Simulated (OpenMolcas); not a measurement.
**Cr⁴⁺: multiconfigurational calculation**

System: Cr⁴⁺, among 5 point charges of −1 e at 1.72 Å, square pyramid (C4v), axial distortion 0.89, whose field is part of the energies.
Method: state-averaged CASSCF, active space 2 electrons in the shell 3d, basis ANO-RCC-VTZP, DKH2 scalar Hamiltonian, spin-orbit coupling by RASSI with atomic mean-field integrals (OpenMolcas).

## Summary

| quantity | value |
| --- | --- |
| outcome | converged |
| energy of the lowest spin-free term | −1052.33278 hartree |
| energy of the lowest spin-orbit level | −1052.33388 hartree |
| largest spread among components of a term | 0.0 cm⁻¹ |
| hardware | 1 thread of Arm Neoverse V1, 24 GiB of memory available, shared host |
| wall time | 6.4 s |

## Notes

Without dynamic correlation the splittings between terms come out too large, often by 20 to 50 %. To bear in mind: point charges lack covalency, field too small at true ligand charges.

## Input file
```
&GATEWAY
Coord
1

Cr 0.0 0.0 0.0
Basis=ANO-RCC-VTZP
Group=NoSym
NoMove
AngMom=0.0 0.0 0.0
AMFI
XField
5 Angstrom 0
1.720000 0.000000 0.000000 -1.000000
0.000000 1.720000 0.000000 -1.000000
-1.720000 0.000000 0.000000 -1.000000
0.000000 -1.720000 0.000000 -1.000000
0.000000 0.000000 1.530800 -1.000000
&SEWARD
&RASSCF
FileOrb=start.orb
Symmetry=1
Spin=3
nActEl=2 0 0
Inactive=9
Ras2=5
CIRoot=10 10 1
SDav=10
CIMx=300
Iter=120 100
PrWF=0.3
OrbListing=Nothing
MaxOrb=0
>>> COPY $Project.JobIph JOB001
&RASSCF
FileOrb=start.orb
Symmetry=1
Spin=1
nActEl=2 0 0
Inactive=9
Ras2=5
CIRoot=15 15 1
SDav=15
CIMx=300
Iter=120 100
PrWF=0.3
OrbListing=Nothing
MaxOrb=0
>>> COPY $Project.JobIph JOB002
&RASSI
NrOfJobIphs=2 10 15
1 2 3 4 5 6 7 8 9 10
1 2 3 4 5 6 7 8 9 10 11 12 13 14 15
IphNames
JOB001
JOB002
EJob
SpinOrbit
DIPRint=1.0
SOCoupling=1000.0
Subsets=2
Property=9
'ANGMOM' 1 'ANGMOM' 2 'ANGMOM' 3 'MLTPL  1' 1 'MLTPL  1' 2 'MLTPL  1' 3
'AMFI' 1 'AMFI' 2 'AMFI' 3
SOProperty=3
'ANGMOM' 1 'ANGMOM' 2 'ANGMOM' 3
```

The file start.orb holds starting orbitals from an earlier step. A driver script formed the levels outside the program, from RASSI's spin-orbit matrix and the active-space energies, averaged over the components of each term or state.

Command:
```bash
OMP_NUM_THREADS=1 MOLCAS_MEM=1689 MOLCAS_PROJECT=a pymolcas a.inp > a.log  # once for each step of the input, in one work folder
```

## Log (extracts)
```
--- SEWARD ---
Basis set label: CR.ANO-RCC...6S5P3D2F1G.

      Electronic valence basis set:
      ------------------
      Associated Effective Charge  24.000000 au
      Associated Actual Charge     24.000000 au
      Nuclear Model: Point charge

      Shell  nPrim  nBasis  Cartesian Spherical Contaminant
         s      21       6        X
         p      15       5        X
         d      10       3                 X
         f       6       2                 X
         g       4       1                 X
                  Relativistic Douglas-Kroll-Hess integrals:
                    - DKH order of Hamiltonian: 2
                    - DKH order of Properties : 0
                  Atomic mean-field integrals
--- RASSCF ---
Wave function specifications:
      -----------------------------

      Number of closed shell electrons          18
      Number of electrons in active shells       2
      Max number of holes in RAS1 space          0
      Max nr of electrons in RAS3 space          0
      Number of inactive orbitals                9
      Number of active orbitals                  5
      Number of secondary orbitals              45
      Spin quantum number                      1.0
      State symmetry                             1
Orbital specifications:
      -----------------------

      Symmetry species                           1
                                                 a
      Frozen orbitals                            0
      Inactive orbitals                          9
      Active orbitals                            5
      RAS1 orbitals                              0
      RAS2 orbitals                              5
      RAS3 orbitals                              0
      Secondary orbitals                        45
      Deleted orbitals                           0
      Number of basis functions                 59
      Number of CSFs                            10
      Number of root(s) required                10
      Iter CI   SX   CI       RASSCF       Energy    max ROT     max BLB   max BLB  Level Ln srch  Step   QN
          iter iter root      energy       change     param      element    value   shift minimum  type update
 Nr of preliminary CI iterations:   1
      Total energies have been shifted. Add                -1000.00 au
        1   1   12    0   -51.83987138    0.00E+00   2.99E-01*   7  21 1 -5.99E-01*  0.00   0.00    SX    NO
        2   1   14    0   -52.27856432   -4.39E-01*  2.31E-02    9  23 1  1.76E-01*  0.09   0.00    SX    NO
        3   1   14    0   -52.29422969   -1.57E-02* -1.98E-02    7  21 1 -3.75E-02*  0.01   0.00    SX    NO
        4   1   13    0   -52.29542402   -1.19E-03*  1.79E-02    9  23 1  1.59E-02*  0.04   0.00    SX    NO
        5   1   13    0   -52.29559222   -1.68E-04*  9.93E-03    7  21 1 -5.96E-03*  0.03   0.63    QN   YES
        6   1   11    0   -52.29568002   -8.78E-05*  2.00E-03    8  22 1 -1.28E-03*  0.03   0.94    QN   YES
        7   1   11    0   -52.29568209   -2.07E-06*  8.04E-04    8  22 1  9.96E-04*  0.03   0.60    LS   YES
        8   1    9    0   -52.29568384   -1.75E-06*  2.91E-04    9  23 1  9.28E-05   0.03   1.00    QN   YES
        9   1    8    0   -52.29568392   -7.84E-08*  6.73E-05    9  23 1  3.92E-05   0.03   0.86    QN   YES
       10   1    7    0   -52.29568392   -4.54E-09   1.42E-05    8  22 1 -9.74E-06   0.03   0.82    QN   YES
      Convergence after 10 iterations
       11   1    7    0   -52.29568392   -4.25E-10   1.42E-05    9  12 1  2.71E-06   0.03   0.82    QN   YES
      Natural orbitals and occupation numbers for root  1
      sym 1:   0.113883   0.886117   0.000000   0.886117   0.113883
      Natural orbitals and occupation numbers for root  2
      sym 1:   0.799234   0.200766   0.200766   0.799234  -0.000000
      Natural orbitals and occupation numbers for root  3
      sym 1:   0.799234   0.799234   0.200766   0.200766  -0.000000
::    RASSCF root number  1 Total energy:  -1052.33278358
::    RASSCF root number  2 Total energy:  -1052.32901720
::    RASSCF root number  3 Total energy:  -1052.32901720
::    RASSCF root number  4 Total energy:  -1052.32039316
::    RASSCF root number  5 Total energy:  -1052.31790779
::    RASSCF root number  6 Total energy:  -1052.31790779
::    RASSCF root number  7 Total energy:  -1052.30584998
::    RASSCF root number  8 Total energy:  -1052.23992104
::    RASSCF root number  9 Total energy:  -1052.23992104
::    RASSCF root number 10 Total energy:  -1052.22412045
--- RASSCF ---
Wave function specifications:
      -----------------------------

      Number of closed shell electrons          18
      Number of electrons in active shells       2
      Max number of holes in RAS1 space          0
      Max nr of electrons in RAS3 space          0
      Number of inactive orbitals                9
      Number of active orbitals                  5
      Number of secondary orbitals              45
      Spin quantum number                      0.0
      State symmetry                             1
Orbital specifications:
      -----------------------

      Symmetry species                           1
                                                 a
      Frozen orbitals                            0
      Inactive orbitals                          9
      Active orbitals                            5
      RAS1 orbitals                              0
      RAS2 orbitals                              5
      RAS3 orbitals                              0
      Secondary orbitals                        45
      Deleted orbitals                           0
      Number of basis functions                 59
      Number of CSFs                            15
      Number of root(s) required                15
      Iter CI   SX   CI       RASSCF       Energy    max ROT     max BLB   max BLB  Level Ln srch  Step   QN
          iter iter root      energy       change     param      element    value   shift minimum  type update
 Nr of preliminary CI iterations:   1
      Total energies have been shifted. Add                -1000.00 au
        1   1   13    0   -52.21165185    0.00E+00  -1.34E-02   12  29 1 -6.47E-03*  0.03   0.00    SX    NO
        2   1   13    0   -52.21215402   -5.02E-04*  5.38E-03    9  22 1 -8.15E-03*  0.02   0.00    SX    NO
        3   1   12    0   -52.21220476   -5.07E-05*  4.66E-03    9  22 1  2.67E-03*  0.02   0.00    SX    NO
        4   1   12    0   -52.21221514   -1.04E-05*  3.98E-03    7  23 1 -1.39E-03*  0.02   0.00    SX    NO
        5   1   12    0   -52.21221789   -2.75E-06*  1.74E-03    7  23 1  6.78E-04*  0.02   0.56    LS   YES
        6   1    9    0   -52.21222236   -4.47E-06*  2.01E-04    8  21 1 -2.26E-04*  0.02   1.01    QN   YES
        7   1    9    0   -52.21222243   -7.27E-08*  8.56E-05    9  22 1  1.18E-04*  0.02   0.64    QN   YES
        8   1    6    0   -52.21222247   -3.55E-08*  6.36E-06   12  17 1 -1.80E-06   0.02   1.00    QN   YES
        9   1    5    0   -52.21222247   -3.96E-11  -2.12E-06    7  23 1 -1.48E-06   0.02   0.62    QN   YES
      Convergence after  9 iterations
       10   1    5    0   -52.21222247   -2.39E-11  -2.12E-06    6  16 1 -1.43E-07   0.02   0.62    QN   YES
      Natural orbitals and occupation numbers for root  1
      sym 1:  -0.000000   0.652411   0.652411   0.347589   0.347589
      Natural orbitals and occupation numbers for root  2
      sym 1:   0.212349   0.787651   0.787651   0.000000   0.212349
      Natural orbitals and occupation numbers for root  3
      sym 1:   0.272920   0.727080   0.272920   0.727080  -0.000000
::    RASSCF root number  1 Total energy:  -1052.25773026
::    RASSCF root number  2 Total energy:  -1052.25399411
::    RASSCF root number  3 Total energy:  -1052.25221171
::    RASSCF root number  4 Total energy:  -1052.25221171
::    RASSCF root number  5 Total energy:  -1052.24624654
::    RASSCF root number  6 Total energy:  -1052.21788578
::    RASSCF root number  7 Total energy:  -1052.21788578
::    RASSCF root number  8 Total energy:  -1052.21704136
::    RASSCF root number  9 Total energy:  -1052.21689459
::    RASSCF root number 10 Total energy:  -1052.20769015
::    RASSCF root number 11 Total energy:  -1052.20769015
::    RASSCF root number 12 Total energy:  -1052.20606446
::    RASSCF root number 13 Total energy:  -1052.19350981
::    RASSCF root number 14 Total energy:  -1052.19190836
::    RASSCF root number 15 Total energy:  -1052.04437224
--- RASSI ---
SPIN-FREE ENERGIES:
  (Shifted by EMIN (a.u.) =      -1052.3327835761)

 SF State       Relative EMIN(au)   Rel lowest level(eV)    D:o, cm**(-1)      L_eff

     1             0.0000000000        0.0000000000              0.0000         3.0
     2             0.0037663806        0.1024884385            826.6250         3.0
     3             0.0037663806        0.1024884385            826.6250         3.0
     4             0.0123904135        0.3371603273           2719.3814         3.0
     5             0.0148757904        0.4047908770           3264.8586         3.0
     6             0.0148757904        0.4047908770           3264.8586         3.0
     7             0.0269335950        0.7329004571           5911.2408         3.0
    11             0.0750533202        2.0423048844          16472.2998         2.1
    12             0.0787894682        2.1439706514          17292.2895         2.4
    13             0.0805718692        2.1924722523          17683.4813         2.1
    14             0.0805718692        2.1924722523          17683.4813         2.1
    15             0.0865370376        2.3547927560          18992.6844         2.1
     8             0.0928625368        2.5269183553          20380.9710         1.0
     9             0.0928625368        2.5269183553          20380.9710         1.0
    10             0.1086631281        2.9568743490          23848.8000         1.0
    16             0.1148977994        3.1265283980          25217.1522         4.0
    17             0.1148977994        3.1265283980          25217.1522         4.0
    18             0.1157422127        3.1495060560          25402.4795         4.0
    19             0.1158889839        3.1534999029          25434.6920         3.9
    20             0.1250934292        3.4039656181          27454.8343         4.0
    21             0.1250934292        3.4039656181          27454.8343         4.0
    22             0.1267191145        3.4482027707          27811.6310         3.8
    23             0.1392737698        3.7898323439          30567.0593         4.0
    24             0.1408752160        3.8334099148          30918.5361         3.9
    25             0.2884113319        7.8480721493          63298.9707         0.2
     Dipole printing threshold changed to   1.00000000E+00

++ Dipole transition strengths (spin-free states):
   -----------------------------------------------
     for osc. strength at least  1.00000000E+00

  ( Max oscillator strength is only    6.5785035415965016E-006 )
--
Eigenvalues of complex Hamiltonian:
   -----------------------------------
  (Shifted by EMIN (a.u.) =      -1052.3327835761)

 SO State       Relative EMIN(au)   Rel lowest level(eV)    D:o, cm**(-1)     J-value

     1            -0.0010954239        0.0000000000              0.0000         2.5
     2            -0.0005966832        0.0135714242            109.4609         2.7
     3            -0.0005966832        0.0135714242            109.4609         2.7
     4             0.0026886076        0.1029687407            830.4989         1.9
     5             0.0031734927        0.1161631388            936.9189         2.4
     6             0.0039633157        0.1376553164           1110.2650         2.9
     7             0.0039633157        0.1376553164           1110.2650         2.9
     8             0.0039662972        0.1377364471           1110.9194         2.7
     9             0.0048864137        0.1627740937           1312.8616         3.3
    10             0.0124663114        0.3690336170           2976.4569         2.7
    11             0.0124663114        0.3690336170           2976.4569         2.7
    12             0.0127645931        0.3771502740           3041.9221         2.9
    13             0.0135693628        0.3990491732           3218.5486         2.1
    14             0.0140190880        0.4112868189           3317.2519         2.5
    15             0.0147892074        0.4322428379           3486.2736         2.3
    16             0.0147892074        0.4322428379           3486.2736         2.3
    17             0.0161362474        0.4688976629           3781.9147         2.0
    18             0.0162346108        0.4715742661           3803.5030         2.2
    19             0.0272273419        0.7707017175           6216.1286         2.7
    20             0.0272273419        0.7707017175           6216.1286         2.7
    21             0.0272387082        0.7710110109           6218.6232         3.0
    22             0.0749464283        2.0692042112          16689.2575         1.2
    23             0.0785695276        2.1677937654          17484.4359         1.5
    24             0.0803955006        2.2174810205          17885.1906         1.8
    25             0.0803955006        2.2174810205          17885.1906         1.8
    26             0.0862002493        2.3754362811          19159.1857         2.0
    27             0.0921265675        2.5366996147          20459.8622         1.0
    28             0.0922499742        2.5400576818          20486.9468         0.9
    29             0.0930025121        2.5605352802          20652.1098         1.3
    30             0.0930025121        2.5605352802          20652.1098         1.3
    31             0.0937857978        2.5818495702          20824.0211         1.0
    32             0.0938574577        2.5837995341          20839.7487         1.0
    33             0.1087649788        2.9894538499          24111.5714         1.4
    34             0.1087649788        2.9894538499          24111.5714         1.4
    35             0.1088534498        2.9918612695          24130.9885         1.7
    36             0.1149213160        3.1569763189          25462.7312         3.8
    37             0.1149213160        3.1569763189          25462.7312         3.8
    38             0.1157686972        3.1800347368          25648.7099         4.0
    39             0.1159253443        3.1842973213          25683.0900         3.4
    40             0.1251211414        3.4345277091          27701.3341         3.0
    41             0.1251211414        3.4345277091          27701.3341         3.0
Weights of the five most important spin-orbit-free states for each spin-orbit state.

 SO State  Total energy (au)           Spin-free states, spin, and weights
 -------------------------------------------------------------------------------------------------------
    1        -0.001095       1 1.0  0.8348    2 1.0  0.0754    3 1.0  0.0754    6 1.0  0.0070    5 1.0  0.0070
    2        -0.000597       1 1.0  0.8875    2 1.0  0.0791    3 1.0  0.0265    6 1.0  0.0042    4 1.0  0.0016
    3        -0.000597       1 1.0  0.8875    3 1.0  0.0791    2 1.0  0.0265    5 1.0  0.0042    4 1.0  0.0016
    4         0.002689       3 1.0  0.4691    2 1.0  0.4691    4 1.0  0.0448    6 1.0  0.0082    5 1.0  0.0082
    5         0.003173       3 1.0  0.4907    2 1.0  0.4907    6 1.0  0.0091    5 1.0  0.0091   11 0.0  0.0002
    6         0.003963       3 1.0  0.8634    1 1.0  0.1063    4 1.0  0.0286    5 1.0  0.0008    7 1.0  0.0006
    7         0.003963       2 1.0  0.8634    1 1.0  0.1063    4 1.0  0.0286    6 1.0  0.0008    7 1.0  0.0006
    8         0.003966       2 1.0  0.4929    3 1.0  0.4929    5 1.0  0.0070    6 1.0  0.0070   23 0.0  0.0000
    9         0.004886       3 1.0  0.4189    2 1.0  0.4189    1 1.0  0.1579    6 1.0  0.0020    5 1.0  0.0020
   10         0.012466       4 1.0  0.9528    3 1.0  0.0152    2 1.0  0.0151    7 1.0  0.0109    5 1.0  0.0027
   11         0.012466       4 1.0  0.9528    2 1.0  0.0152    3 1.0  0.0151    7 1.0  0.0109    6 1.0  0.0027
   12         0.012765       4 1.0  0.9105    5 1.0  0.0291    6 1.0  0.0291    3 1.0  0.0156    2 1.0  0.0156
```

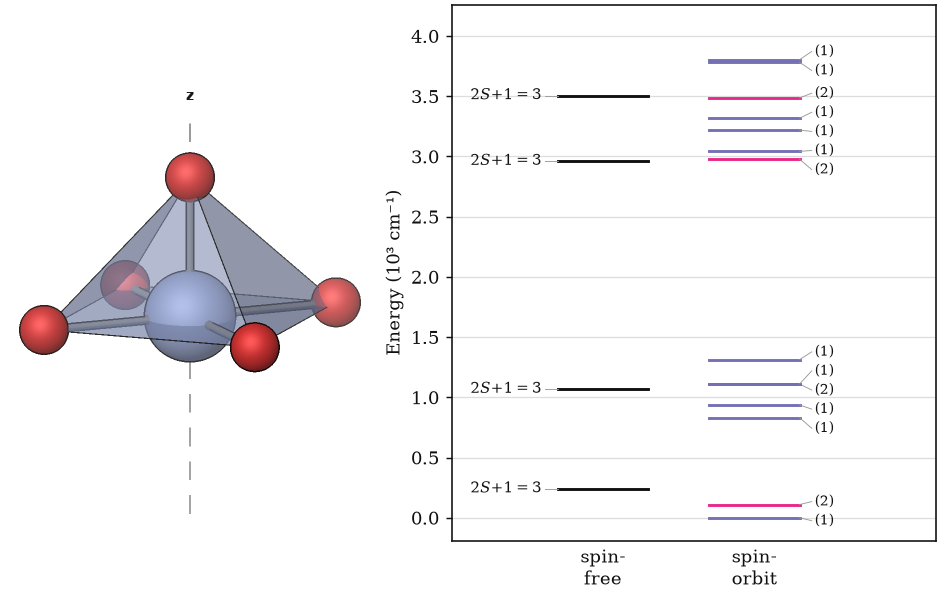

Fig. 1: Cr⁴⁺ (3d²) among 5 point charges of −1 e at 1.72 Å, arranged as: square pyramid (C4v), axial distortion 0.89, with its levels. Labels give the representation in O, Td, D4 or D3 as the site allows (double group for half-integer spin) where it could be assigned and, in brackets, the degeneracy; spin-free states, where drawn, share the zero of the spin-orbit levels. The ground level is non-degenerate, 100 % from states of spin multiplicity 3. The next level lies at 109 cm⁻¹.
